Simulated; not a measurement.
## Electronic structure of LiFePO$_{4}$ in real space

```
Li Fe P O
1.0
     0.00000   -5.98891    0.00000
     0.00000    0.00000   -4.67481
    10.27832    0.00000    0.00000
Li Fe P O
4 4 4 16
Direct
  0.75000 0.75000 0.00000
  0.75000 0.25000 0.50000
  0.25000 0.25000 0.50000
  0.25000 0.75000 0.00000
  0.50000 0.77670 0.28175
  0.00000 0.27670 0.21825
  0.50000 0.22330 0.78175
  0.00000 0.72330 0.71825
  0.50000 0.32973 0.09475
  0.00000 0.82973 0.40525
  0.50000 0.67027 0.59475
  0.00000 0.17027 0.90525
  0.50000 0.00385 0.09485
  0.00000 0.50385 0.40515
  0.50000 0.99615 0.59485
  0.00000 0.49615 0.90515
  0.50000 0.54185 0.45662
  0.00000 0.04185 0.04338
  0.50000 0.45815 0.95662
  0.00000 0.95815 0.54338
  0.70461 0.46230 0.16659
  0.79539 0.96230 0.33341
  0.29539 0.53770 0.66659
  0.20461 0.03770 0.83341
  0.79539 0.03770 0.83341
  0.70461 0.53770 0.66659
  0.20461 0.96230 0.33341
  0.29539 0.46230 0.16659
```

Spin-polarised.

Computed with DFT r2SCAN, scalar-relativistic, plane waves, PAW.

The density is the valence pseudo-density of a PAW calculation; it isn't the true density close to the nuclei.

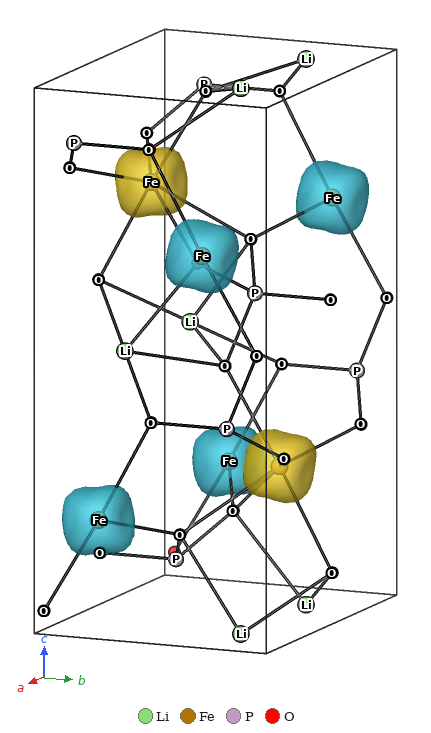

Figure 1. Isosurfaces of the magnetisation density (up minus down) at +0.6 (yellow) and −0.6 e/Å³ (cyan), seen slightly off an axis. Sticks mark near contacts.

> Describe the spin distribution.

The spin density sits on Fe: +3.4 μB (×2) and −3.4 μB (×2) in one cell of 28 atoms: antiferromagnetic in this solution, which needn't be the ground state, with every nearest magnetic neighbour opposed. The cell of the calculation (28 atoms) carries 0.0 μB net.

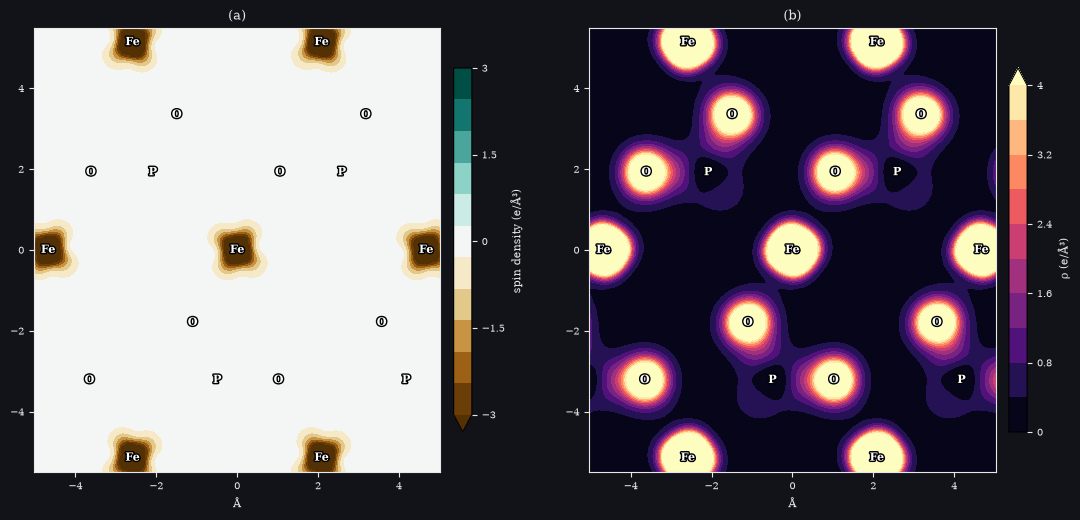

Figure 2. (a) spin density; (b) valence electron density on the (100) plane of the conventional cell of the magnetic structure.

> What do the fields say about this system?

The section cuts through Fe, P and O sites.
P–O (1.52 Å): the density is about 1.8 e/Å³ at the midpoint.
Fe–O (2.11 Å): ρ is about 0.43 e/Å³ halfway.
Fe–O (2.19 Å): ρ is about 0.35 e/Å³ halfway.
Between the atoms the lowest density in this plane is 0.01 e/Å³.

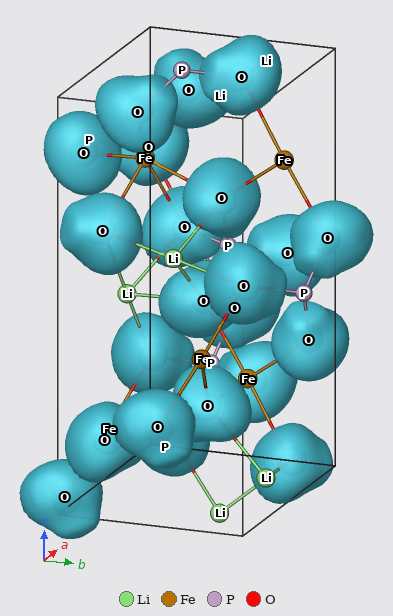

Figure 3. Isosurface of the electron localisation function at 0.65 (cyan), seen at an oblique angle. Core shells and regions of very low density are left out. Sticks mark near contacts.

> Describe the localisation domains.

At this value the surface marks out 16 regions on O in which the atom's valence shell and bonds are merged, counted in one cell of 28 atoms. Any copies at cell faces, edges or corners count once. Along the contacts the grid gives the following. P–O (1.52 Å): the ELF peaks at about 0.85 between the atoms: a polar covalent bond. Fe–O (2.04 Å): the ELF peaks at about 0.85 in the valence shell of O, 0.6 Å from its nucleus, and is about 0.15 at the midpoint (no shared electron pair shows on this line).

> Metal or insulator at this level of theory?

It is gapped, with a Kohn–Sham gap of 1.4 eV on the k-point mesh, an upper bound to the gap of this method.

Time and hardware: the r2SCAN cell relaxation behind this (28 atoms in its input) needed 16 min (wall time) on 4 threads of Arm Neoverse V1, with a peak memory of 2.5 GiB. Command: `dft run input.yaml --threads 4 --pin off --max-ram 12288MiB --backend cpu --events-out ev --progress --plain --runs-dir out`. The host was shared with other jobs. The program was a development build.
